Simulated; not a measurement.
# V_O(1) in B₂O₃ by PBEsol and r²SCAN

An O vacancy (V_O(1)) in B₂O₃ (Cmc2₁), in a supercell of 80 atoms, run with PBEsol and with r²SCAN, both on PBEsol geometries. Chemical potentials are those of the pure elements in each functional. For O this is the O-rich limit, where the defect costs the most; other conditions shift all charge states alike. Each panel has its own valence edge at zero. The table lists the levels that lie inside the gap in both.

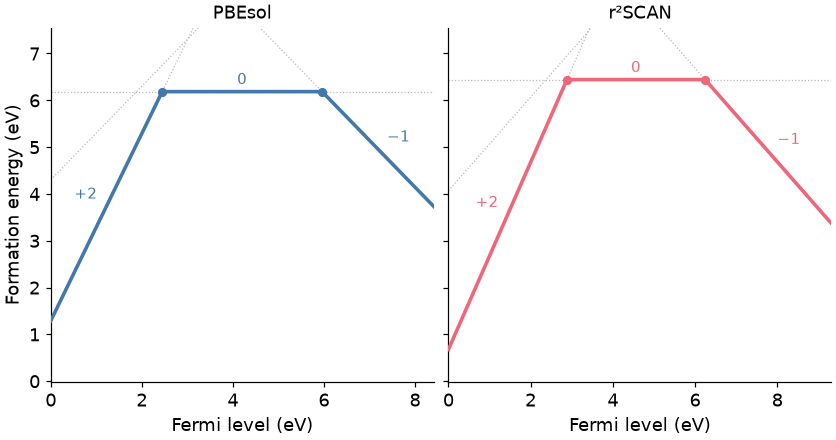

| level above the valence edge (eV) | PBEsol | r²SCAN |
| --- | --- | --- |
| ε(+2/0) | 2.45 | 2.88 |
| ε(0/−1) | 5.96 | 6.24 |
| gap | 8.41 | 9.32 |

The gap opens from 8.41 eV in PBEsol to 9.32 eV in r²SCAN. Through the gap the lowest state goes +2 → 0 → −1 in both. Of the levels inside both gaps, counted from each one's valence edge, ε(+2/0) moves the most, up by 0.44 eV. Under these conditions the neutral defect costs 6.18 eV in PBEsol and 6.44 eV in r²SCAN. Charge states from +2 to −1 were run. Dotted lines continue the other charge states.

Values given without a source come from calculations.

Measured cost of this study's runs, whether or not they are used above, all on 2 threads of Arm Neoverse V2, shared host:

| run | level | formula | atoms | charge | k-mesh | cutoff | runs | wall time |
| --- | --- | --- | --- | --- | --- | --- | --- | --- |
| cell relaxation | PBEsol | B2O3 | 10 | 0 | 7×7×7 | 420 eV | 1 | 38 s |
| DFPT phonons | PBEsol | B2O3 | 10 | 0 | 6×6×6 | 420 eV | 1 | 3.4 min |
| relaxation of atoms | PBEsol, spin-polarised | B32O47 | 79 | -1 to +1 | 1×1×1 | 420 eV | 2 | 2.5 to 5.7 min each |
| relaxation of atoms | PBEsol | B32O47 | 79 | 0 to +2 | 1×1×1 | 420 eV | 2 | 61 to 77 s each |
| relaxation of atoms | PBEsol | B2O3 | 10 | 0 | 2×2×2 | 420 eV | 1 | 1.4 s |
| SCF and fields at the nuclei, from a saved state | PBEsol, spin-polarised | B32O47 | 79 | -1 to +1 | 1×1×1 | 420 eV | 2 | 35 s each |
| SCF, from a saved state | PBEsol | B32O47 | 79 | 0 to +2 | 1×1×1 | 420 eV | 2 | 13 s each |
| SCF and bands | PBEsol | B2O3 | 10 | 0 | 2×2×2 | 420 eV | 1 | 27 s |
| place-levels (post-processing) | PBEsol | B32O47 | 79 | 0 | – | – | 1 | 0.22 s |
| SCF | r2SCAN, spin-polarised | B32O47 | 79 | -1 to +1 | 1×1×1 | 500 eV | 2 | 90 s to 1.7 min each |
| SCF | r2SCAN | B32O47 | 79 | 0 to +2 | 1×1×1 | 500 eV | 2 | 31 to 33 s each |
| SCF and bands | r2SCAN | B2O3 | 10 | 0 | 2×2×2 | 500 eV | 1 | 48 s |
| place-levels (post-processing) | r2SCAN | B32O47 | 79 | 0 | – | – | 1 | 0.22 s |

Each time is that of one step. Some steps read the files of earlier runs, which need not all be listed here.
